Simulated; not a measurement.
Consider Os.

The calculation's input:

```
crystal:
  lattice:
    - [2.7431834308, 0.0, 0.0]
    - [-1.3715917155, 2.3756665384, 0.0]
    - [0.0, 0.0, 4.3340512682]
  atoms:
    - { symbol: Os, position: [0.3333333333, 0.6666666667, 0.25] }
    - { symbol: Os, position: [0.6666666667, 0.3333333333, 0.75] }
kpoints:
  mp_grid: { grid: [15, 15, 9] }
scf:
  occupations: { method: fermi_dirac, width: 0.05 }
hamiltonian:
  xc: pbesol
  pseudopotentials: { kind: paw }
output:
  forces: true
  stress: true
  eigenvalues: true
  efg: { contact_densities: true }
  write_density: true
  write_potential: true
  elf: true
  volumetric_format: npy
```

Command:

```sh
dft run input.yaml --threads 1 --pin off --max-ram 3072MiB --backend cpu --events-out ev --progress --plain --runs-dir out
```

Below, planes, directions and counts refer to the conventional cell (a = 2.74 Å, b = 2.74 Å, c = 4.33 Å, α = 90.00°, β = 90.00°, γ = 120.00°).

Space group P6₃/mmc; computed pressure about −7 GPa in this cell; computed without spin polarisation.

These are results of DFT, PBEsol, PAW with the program's default frozen-core files, scalar-relativistic, not measurements.

Q: Predict the valence pseudo-density and electron localisation function between the atoms.

A: Os–Os (2.74 Å): ρ is about 0.44 e/Å³ halfway; the ELF is about 0.40 at the midpoint.

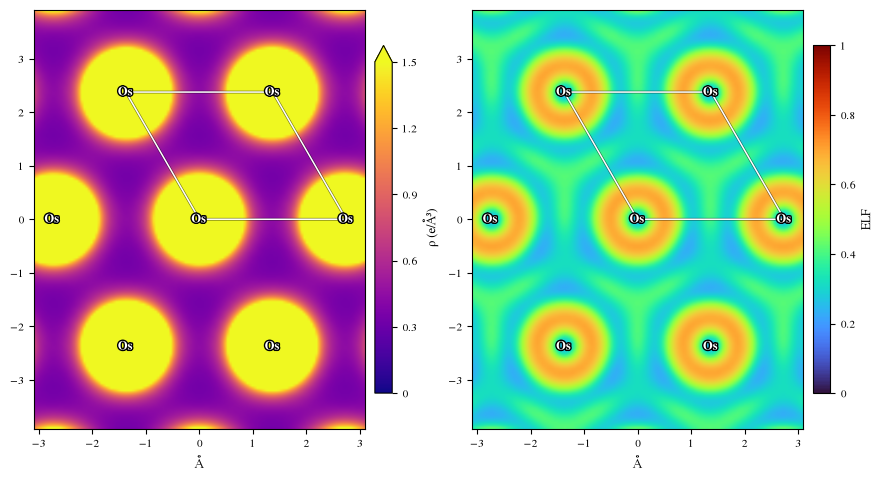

Computed valence pseudo-density and electron localisation function on the (001) plane of the conventional cell, in this order. 

The density is the valence pseudo-density of a PAW calculation; it isn't the true density close to the nuclei.

The run behind this (2 atoms in its input) took 5 s (wall time) on one thread of Intel Xeon Platinum 8488C (Sapphire Rapids), with a peak memory of 0.43 GiB. The host was shared, so the time is rough. The program was a development build.
